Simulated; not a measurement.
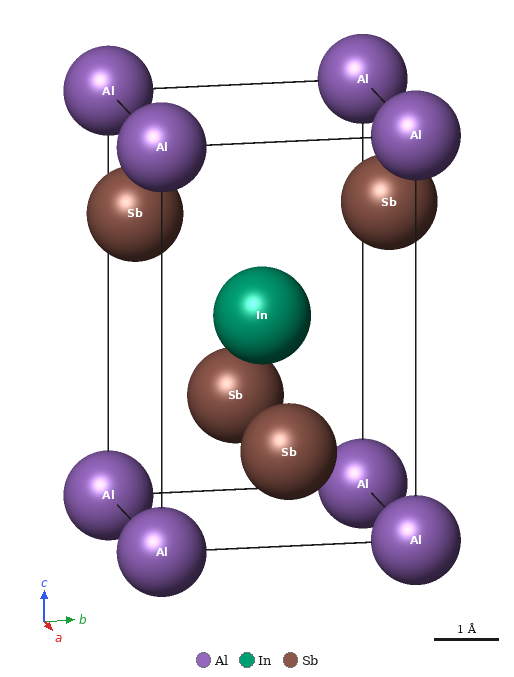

This spheres-only model is shown slightly off an axis. Lines trace the edges of the conventional unit cell.

AlInSb2, space group P-4m2 (No. 115), a = 4.12 Å, b = 4.12 Å, c = 6.58 Å, α = 90.00°, β = 90.00°, γ = 90.00°.

Setup: DFT PBEsol, scalar-relativistic, plane waves, PAW; plane waves up to 420 eV, an 8×8×6 mesh of k-points, Gaussian smearing of 0.05 eV, no spin polarisation.

> Is it conducting or gapped at this level?

A semiconductor at this level, with a gap of 0.10 eV on the k-mesh (the true edges may lie between mesh points, so the gap can be somewhat smaller).

> How far is the cell from zero pressure?

The computed pressure is 7.9 GPa (compressed: it would expand). The stress isn't hydrostatic: its largest component is 9.6 GPa.

The model was built from a structure listed in the Materials Project. The cell was then strained or its atoms displaced on purpose. An electronic-structure calculation with the program was run on it.

At this level of theory the cell isn't at rest (compressed, at 8 GPa), so its distances can differ from those at equilibrium, the more so the softer the solid.

Run time: the PBEsol single point behind this (4 atoms in its input) took 16 s of wall time on 2 threads of Intel Xeon at 2.5 GHz (Skylake/Cascade Lake), with a peak memory of 0.46 GiB. The host was shared, so the time is rough. The program was a development build.
